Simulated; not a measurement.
# Reflectivity of MoSe₂

MoSe₂ in the hexagonal space group P6₃/mmc; a = 3.269 Å and c = 13.111 Å. The run used PBEsol, for independent particles, on a mesh of 9 × 9 × 2 k-points with the bands interpolated in between, with Gaussian lines of 0.17 eV full width. The curve follows from the dielectric function for the field across the optic axis.

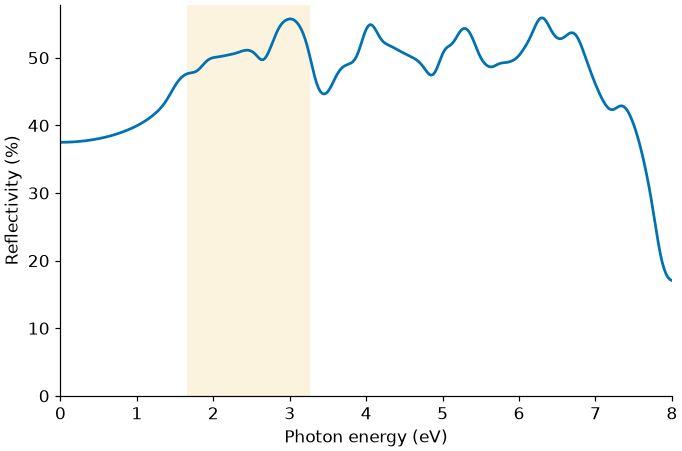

At normal incidence a surface in air reflects 39.9 % of light of 1.0 eV. Visible light is shaded.

Local fields are left out. The smallest gap of all, 0.91 eV, is indirect; the weak absorption that sets in there needs phonons and is missing here. PBEsol as a rule gives too small gaps, so direct absorption probably starts at a higher energy in the real crystal.

Unless a measurement is named, the values are calculated.

Measured cost: 60 s on 4 threads of Intel Xeon Platinum 8488C (Sapphire Rapids), shared host (SCF, optical response and bands, PBEsol, MoSe2, 6 atoms, k-mesh 8×8×2, cutoff 420 eV, dense mesh 9×9×2).
